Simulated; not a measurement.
## The antisite Se_Zn in ZnSe (F-43m) at charge +1

Aim: the structure, spin and electronic states of Se_Zn in ZnSe (F-43m) with charge +1. The model is a cell of 54 host atoms with 1 Zn taken out and 1 Se put in.

Program: an electronic-structure code. Level of theory: plane-wave PAW DFT, r2SCAN; relaxation and single points of a defect supercell at fixed charge in a uniform background. Results are calculated unless marked as measured.

## (1) Set-up

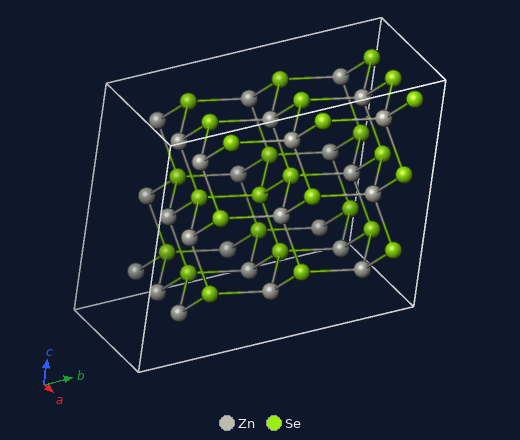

The starting structure, seen slightly off an axis (zinc light grey, selenium green).

The cell holds 54 atoms: 26 Zn and 28 Se. Its edges and angles: a = 12.017 Å, b = 12.017 Å, c = 12.017 Å, α = 60.0°, β = 60.0°, γ = 60.0°. It derives from ZnSe (space group F-43m). Nearest the centre at fractional (0.333, 0.667, 0.667): Se35 at 0.00 Å, Se30 at 2.45 Å, Se34 at 2.45 Å, Se36 at 2.45 Å, Se18 at 2.45 Å, Zn53 at 4.01 Å, Zn51 at 4.01 Å, Zn47 at 4.01 Å. The cell carries charge +1.

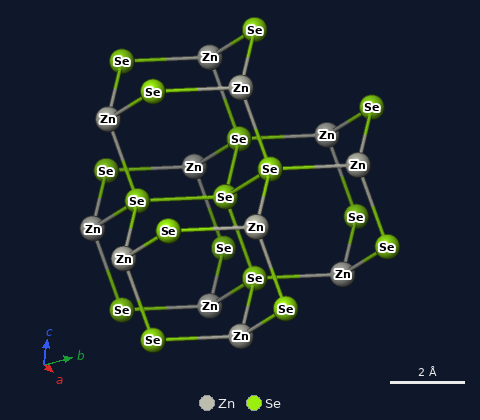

The atoms within 5 Å of the centre.

As a file:

```xyz
54
Lattice="0.0000 8.4973 8.4973 8.4973 0.0000 8.4973 8.4973 8.4973 0.0000" Properties=species:S:1:pos:R:3 pbc="T T T"
Zn    0.0000    0.0000    0.0000
Se    1.4162    1.4162    1.4162
Zn    2.8324    2.8324    0.0000
Se    4.2487    4.2487    1.4162
Zn    5.6649    5.6649    0.0000
Se    7.0811    7.0811    1.4162
Zn    2.8324    0.0000    2.8324
Se    4.2487    1.4162    4.2487
Zn    5.6649    2.8324    2.8324
Se    7.0811    4.2487    4.2487
Zn    8.4973    5.6649    2.8324
Se    9.9135    7.0811    4.2487
Zn    5.6649    0.0000    5.6649
Se    7.0811    1.4162    7.0811
Zn    8.4973    2.8324    5.6649
Se    9.9135    4.2487    7.0811
Zn   11.3298    5.6649    5.6649
Se   12.7460    7.0811    7.0811
Zn    0.0000    2.8324    2.8324
Se    1.4162    4.2487    4.2487
Zn    2.8324    5.6649    2.8324
Se    4.2487    7.0811    4.2487
Zn    5.6649    8.4973    2.8324
Se    7.0811    9.9135    4.2487
Zn    2.8324    2.8324    5.6649
Se    4.2487    4.2487    7.0811
Zn    5.6649    5.6649    5.6649
Se    7.0811    7.0811    7.0811
Zn    8.4973    8.4973    5.6649
Se    9.9135    9.9135    7.0811
Zn    5.6649    2.8324    8.4973
Se    7.0811    4.2487    9.9135
Zn    8.4973    5.6649    8.4973
Se    9.9135    7.0811    9.9135
Se   11.3298    8.4973    8.4973
Se   12.7460    9.9135    9.9135
Zn    0.0000    5.6649    5.6649
Se    1.4162    7.0811    7.0811
Zn    2.8324    8.4973    5.6649
Se    4.2487    9.9135    7.0811
Zn    5.6649   11.3298    5.6649
Se    7.0811   12.7460    7.0811
Zn    2.8324    5.6649    8.4973
Se    4.2487    7.0811    9.9135
Zn    5.6649    8.4973    8.4973
Se    7.0811    9.9135    9.9135
Zn    8.4973   11.3298    8.4973
Se    9.9135   12.7460    9.9135
Zn    5.6649    5.6649   11.3298
Se    7.0811    7.0811   12.7460
Zn    8.4973    8.4973   11.3298
Se    9.9135    9.9135   12.7460
Zn   11.3298   11.3298   11.3298
Se   12.7460   12.7460   12.7460
```

Known beforehand: the electronic dielectric constant, 7.48, and the static one, 10.54, computed on the host (DFPT, PBEsol, on the r2SCAN cell), and a cell off the functional's own equilibrium shifts the ionic part.

The cell's shortest repeat is 12.0 Å.

The run is spin-polarised, with the moment locked to 1 μB.

## (2) Relaxation, r2SCAN

Each atom starts 0.05 Å or so off its site in a random direction: a symmetric start keeps its symmetry, and would miss off-centre moves and Jahn–Teller distortions. Forces are taken at one point at (¼, ¼, ¼). The cell holds 1 electron fewer than the neutral one, with a uniform background that keeps it neutral on the whole. The electron count is odd, so at least one spin is unpaired; this run locks the moment at 1 μB.

The input, qp1_M1.relax/input.yaml:

```yaml
crystal:
  lattice:
    - [0.0, 2.8324425, 2.8324425]
    - [2.8324425, 0.0, 2.8324425]
    - [2.8324425, 2.8324425, 0.0]
  atoms:
    - { symbol: Zn, position: [0.0, 0.0, 0.0] }
    - { symbol: Se, position: [0.25, 0.25, 0.25] }
  supercell: [3, 3, 3]
  defects: [{ substitution: { at: 34, symbol: Se } }]
total_charge: 1
basis:
  ecutwfc: 500
  xc_grid: 2
hamiltonian:
  xc: r2scan
  pseudopotentials: { kind: paw, paw: { folder: soft_1 } }
kpoints:
  mp_grid: { grid: [1, 1, 1], shift: [0.25, 0.25, 0.25] }
magnetization:
  spin_polarized: true
  initial_magnetization: 1
  spin_locking: { lock_magnetization: hard }
scf:
  occupations: { method: fixed }
  max_iter: 80
output:
  forces: true
  charged_corrections: { epsilon: 7.48, static_epsilon: 10.54 }
relax:
  f_tol: 0.02
  max_steps: 80
  random_displacement: { amplitude: 0.05, seed: 5047 }
checkpoint:
  write: "../qp1_M1.relax.run"
  compress: false
  write_wavefunctions: true
  write_every: 100000
```

Command:

```
> dft run input.yaml --threads 32 --pin off --max-ram 56524MiB --backend cuda --events-out ev --progress --plain --runs-dir out --max-vram 78GiB
```

The program printed:

```text
Warning: This run holds its total moment fixed (magnetization.spin_locking.lock_magnetization: hard) and mixes its density by anderson or broyden (scf.mixing.algorithm, typed or taken by auto). Slabs  [...]
Engine: dft, aarch64-unknown-linux-gnu
[...]
Pseudopotential: Zn, paw, valence charge 12, recommended cutoff 500 eV (meta_gga), soft_1/Zn.paw
Pseudopotential: Se, paw, valence charge 16, recommended cutoff 500 eV (meta_gga), soft_1/Se.paw
Functional definition: r2SCAN
[...]
Crystal: 54 atoms, lattice volume = 1227.092 Å³
Basis set: ecut = 500 eV, 30923 PW (Γ), exchange–correlation on 180×180×180 points (8 copies of the dense FFT grid, shifted against one another)
Bands: 456, of which v1, the nominal top of the filled ones, is band 380 counted from 1 (379 counted from 0)
[...]
SCF iter   2: F=—  HF=-239903.479194 eV  |F-HF|=—  |Δ(HF+E_count)|=    1.36e1  Δρ=2.00e-2 (↑2.00e-2 ↓2.00e-2)  dr2=2.32e1  dr2_τ=2.00e-2  dr2_m=1.78e-3  M=1.000 μB ∫|m|=1.058 μB  β_m=1.20  ethr=3.10e- [...]
[...]
SCF iter  16: F=-239899.953048 eV  HF=-239899.953049 eV  |F-HF|=9.65e-7  |Δ(HF+E_count)|=   9.37e-7  Δρ=5.78e-6 (↑5.78e-6 ↓5.58e-6)  dr2=6.35e-7  dr2_τ=2.86e-9  dr2_m=4.22e-8  M=1.000 μB ∫|m|=1.214 μB [...]
SCF 1 converged in 16 iterations: F = -239899.953048 eV  dr2 = 6.35e-7
[...]
relax step   1: F+E_penalty+E_count = -239899.95304760 eV  Δ(F+E_penalty+E_count) = +0.000e0 eV  max|allowed force component| = 1.979e0 eV/Å  Δτ_max = 0.0000 Å  (16 SCF iters, dr2 threshold 1.00e-5 eV [...]
[...]
relax step   8: F+E_penalty+E_count = -239901.86311925 eV  Δ(F+E_penalty+E_count) = -9.218e-4 eV  max|allowed force component| = 1.206e-2 eV/Å  Δτ_max = 0.0219 Å  (10 SCF iters, accepted)
[...]
SCF converged after 2 iterations
[...]
--- Relaxed structure (8 steps of the walk, 7 accepted, 0 SCFs on fresh bases) ---
[...]
```

Run time: 15 s. Hardware: 1 × NVIDIA GB200 with 32 threads of Arm Neoverse V2, shared host; peak memory 3.1 GiB.

Step by step:

```
step  energy less that of the first step (eV)  largest force component (eV/Å)
   1                                   0.0000                          1.9787
   2                                  -1.4216                          0.7381
   3                                  -1.7927                          0.4288
   4                                  -1.8746                          0.1314
   5                                  -1.8985                          0.0718
   6                                  -1.8963                          0.2198
   7                                  -1.9091                          0.0245
   8                                  -1.9101                          0.0121
```

Relaxation step 6 was tried and not accepted.

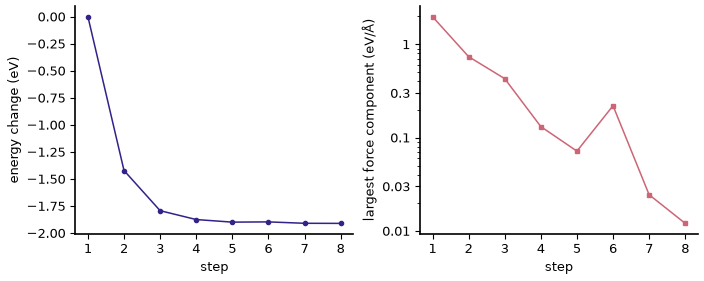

Energy and largest force along the relaxation.

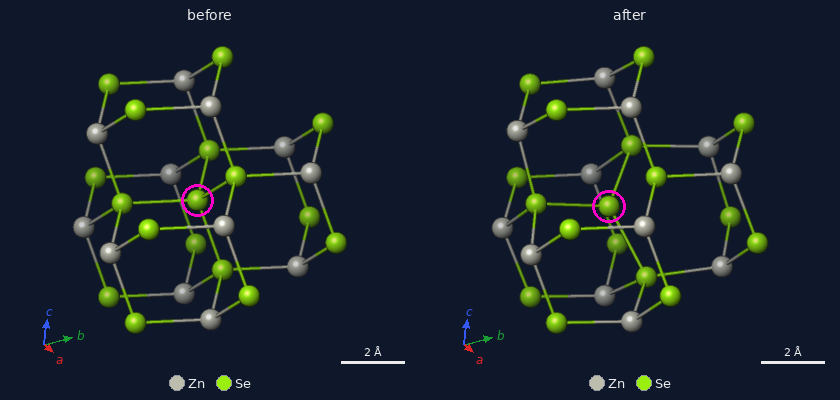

Before and after: the atoms that start within 5 Å of the centre. Se35, which moves most, is ringed if it is among them.

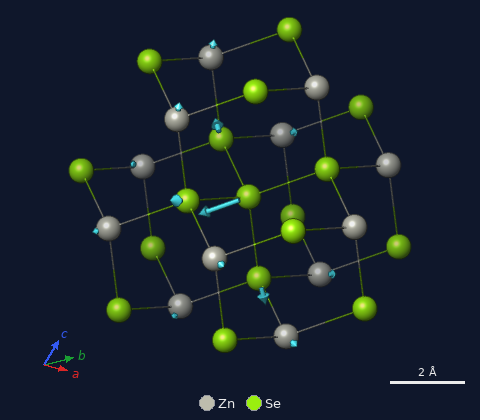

Displacements in the relaxation from the typed sites near the centre, exaggerated; the longest in the cell stands for 0.60 Å.

The atoms that moved most (Å, from the sites as typed, ahead of the random displacement):

```
atom      dx      dy      dz  length
Se35  -0.347  -0.348  -0.345   0.601
Se34  -0.129  -0.126   0.166   0.245
Se18   0.162  -0.123  -0.128   0.240
Se30  -0.122   0.160  -0.127   0.237
Zn25   0.074   0.085  -0.042   0.120
Zn51  -0.042   0.072   0.086   0.120
Zn13   0.085   0.072  -0.041   0.119
Zn21   0.068  -0.040   0.085   0.116
```

The largest force component ends at 0.0121 eV/Å, within the tolerance of 0.02 eV/Å. The energy fell by 1.91 eV, counted from the randomly displaced start.

Neighbours of Se35 at the end:

```
atom  distance (Å)
Se30         2.560
Se18         2.562
Se34         2.565
Se36         3.033
Zn33         3.614
Zn17         3.615
Zn29         3.616
 Zn5         4.145
Zn47         4.146
Zn21         4.146
Zn51         4.149
Zn13         4.151
Zn25         4.152
Se16         4.155
Se28         4.157
Se12         4.161
```

## (3) Single point on the relaxed structure

Defect states can disperse in a cell of this size, so the energy is taken again at a 2×2×2 shifted mesh, on the relaxed structure. This run also reports how far each state near the gap is spread, and the spin density at the nuclei.

The sampling is now a 2×2×2 shifted mesh.

The input, qp1_M1.point/input.yaml:

```yaml
crystal:
  checkpoint: "../qp1_M1.relax.run"
  host: checkpoint
total_charge: 1
basis:
  ecutwfc: 500
  xc_grid: 2
hamiltonian:
  xc: r2scan
  pseudopotentials: { kind: paw, paw: { folder: soft_1 } }
kpoints:
  mp_grid: { grid: [2, 2, 2], shift: [0.5, 0.5, 0.5] }
magnetization:
  spin_polarized: true
  initial_magnetization: 1
  spin_locking: { lock_magnetization: hard }
scf:
  occupations: { method: fermi_dirac, width: 0.01 }
  max_iter: 80
output:
  forces: true
  eigenvalues: true
  charged_corrections:
    epsilon: 7.48
    static_epsilon: 10.54
    defect_position: [0.333333, 0.666667, 0.666667]
  eigenstates: { localisation: true }
  populations: true
  efg: {}
checkpoint:
  read: "../qp1_M1.relax.run"
  write: "../qp1_M1.point.run"
  compress: false
  write_wavefunctions: false
  write_every: 100000
```

The program printed:

```text
[...]
crystal.checkpoint: the structure is that of <dir>, a `relax` run, at its step 8: its result, under r2scan at a charge of 1 e; 54 atoms read, 0 with a starting moment; crystal.structure_sha256 for thi [...]
[...]
Crystal: 54 atoms, lattice volume = 1227.092 Å³
Basis set: ecut = 500 eV, 30923 PW (Γ), exchange–correlation on 180×180×180 points (8 copies of the dense FFT grid, shifted against one another)
Bands: 456, of which v1, the nominal top of the filled ones, is band 380 counted from 1 (379 counted from 0)
[...]
k-points: 4 of 8 (time reversal used)
[...]
SCF iter   1: F=—  HF=-239904.647514 eV  |F-HF|=—  |Δ(HF+E_count)|=         —  Δρ=1.08e-3 (↑1.05e-3 ↓1.08e-3)  dr2=7.17e-2  dr2_τ=3.36e-4  dr2_m=2.31e-4  M=1.000 μB ∫|m|=1.146 μB  β_m=1.20  ethr=8.92e [...]
[...]
SCF 1 converged in 13 iterations: F = -239904.637489 eV  dr2 = 7.89e-9
[...]
SCF converged after 13 iterations
[...]
--- Löwdin populations: 54 sites ---
[...]
spilling = 0.006333 (of n_electrons = 759.000000)
[...]
```

It took 13 s on 1 × NVIDIA GB200 with 32 threads; peak memory 3.7 GiB.

Under r2SCAN at a 2×2×2 shifted mesh the largest force component on this structure is 0.09 eV/Å.

From eigenstates.tsv, first k-point; energies on the run's zero. The participation number counts the atoms that a state is spread over, of 54; bands count from 0.

```
spin  band  energy (eV)  occupation  participation  largest share on  share
down   373        5.625        1.00           35.1              Se22   0.04
down   374        5.758        1.00           18.3              Se34   0.11
down   375        5.803        1.00           40.0              Se36   0.04
down   376        5.803        1.00           40.0              Se36   0.04
down   377        6.222        1.00           36.7              Se38   0.04
down   378        6.223        1.00           36.6              Se38   0.04
down   379        7.004        0.00            4.1              Se36   0.36
down   380        8.119        0.00            4.8              Se35   0.37
down   381        8.126        0.00            4.8              Se35   0.36
down   382        8.817        0.00           51.1               Zn3   0.03
down   383        9.504        0.00           44.9              Zn17   0.03
  up   374        5.686        1.00           24.6              Se34   0.10
  up   375        5.792        1.00           40.4              Se16   0.04
  up   376        5.792        1.00           40.4              Se12   0.04
  up   377        6.205        1.00            5.4              Se36   0.31
  up   378        6.212        1.00           36.8              Se38   0.04
  up   379        6.212        1.00           36.7              Se38   0.04
  up   380        8.021        0.00            4.8              Se35   0.36
  up   381        8.027        0.00            4.8              Se35   0.36
  up   382        8.806        0.00           51.1               Zn3   0.03
  up   383        9.492        0.00           44.5              Zn17   0.03
  up   384        9.674        0.00           38.1              Zn37   0.07
```

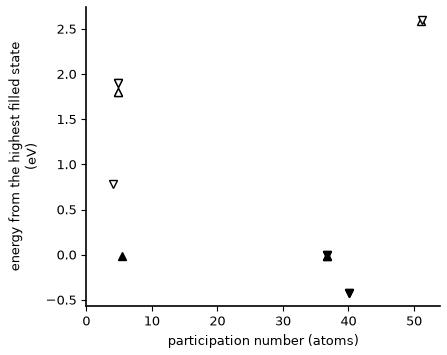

States next to the filling edge at the first k-point: energy against spread. Filled marks are occupied, open marks empty; triangles up and down are the spins.

Under r2SCAN at the first k-point of a 2×2×2 shifted mesh, the highest filled state is spin down, spread over 37 of 54 atoms, and the lowest empty one, 0.78 eV above it, is spin down, spread over 4 of 54 atoms.

The largest moments in the atoms' spheres: Se35 0.27, Se36 0.25, Se54 0.02, Se32 0.02, Se24 0.02, Se30 0.01 μB.

Contact couplings A = (2/3) μ0 ge μB gN μN ρs / (2S h), for each element's most abundant magnetic isotope:

```
atom  isotope  distance from the centre (Å)  contact spin density (e/Å³)  A (MHz)
Se36     77Se                          2.43                         3.40    431.6
Se35     77Se                          0.60                        0.525     66.6
Se32     77Se                          6.12                        0.210     26.7
Se24     77Se                          6.12                        0.209     26.6
Se54     77Se                          6.12                        0.209     26.5
Se30     77Se                          2.69                        0.194     24.6
Se18     77Se                          2.69                        0.193     24.5
Se34     77Se                          2.69                        0.191     24.2
Zn53     67Zn                          3.98                       -0.181     -7.5
Zn23     67Zn                          3.98                       -0.181     -7.5
```

From the caveats of place-levels on the r2SCAN run of this state at a 2×2×2 shifted mesh, each cut to its opening words:

- charge +1 (1 μB): flagged: stability check not made

## (4) Results

| Item | Value |
| --- | --- |
| charge | +1 |
| total moment | 1.00 μB, locked in the input |
| energy gained in the first finished relaxation of this state as set up | 1.91 eV, from the randomly displaced start |
| largest displacement from the ideal sites | 0.60 Å |
| neighbours of Se35 | Se 2.56, Se 2.56, Se 2.56, Se 3.03, Zn 3.61, Zn 3.62, Zn 3.62 Å |
| correction by place-levels, image charge and alignment (r2SCAN) | 0.22 eV |
| move of Se35 off its site | 0.60 Å |
| highest filled state at the first k-point | spin down, spread over 37 of 54 atoms |
| lowest empty state at the first k-point | 0.78 eV above it, spin down, spread over 4 of 54 atoms |
| largest moment in an atom's sphere | 0.27 μB on Se35; 1 other comes within a tenth of that |
| largest contact hyperfine coupling | 432 MHz (77Se, Se36) |

In words: At charge +1 the cell relaxes by 1.91 eV from its start (a figure that depends in part on that start) in its first finished relaxation; after the last one (r2SCAN) atoms stand up to 0.60 Å from the ideal sites; at the first k-point the highest filled state is spread over 37 of 54 atoms and the lowest empty one lies 0.78 eV above it. place-levels (r2SCAN) holds charge +1 at 1 μB, and puts (+2/+1) at -0.12 eV and (+1/0) at 0.43 eV above the valence top, with a gap of 1.86 eV. The energy fell by 1.910 eV from the randomly displaced start; against the sites as typed, Se35 ends farthest off, by 0.60 Å. Against a neutral run at the same places, place-levels reads the difference in charge as narrow (0.00 Å where it is widest against the cell, wide from 1.70 Å); the carrier so read can be that of either run. Limits: r2SCAN makes the gap too small and tends to spread out bound carriers.

[Logs are printed without paths, hosts, clocks, repeated set-up lines and the standing remarks that a program may print on its own settings, such as how far it seeks lower states.]

[Hosts, paths, dates, database ids (printed as entryN), source tags and the programs' standing remarks are cut or masked in the printed files.]

[A defect's name tells the site on which it was built; relaxed atoms can leave that site.]

[For some hosts the program warned that the k-mesh of the response run may be too coarse for force constants and the static dielectric constant; such warnings are not shown here.]
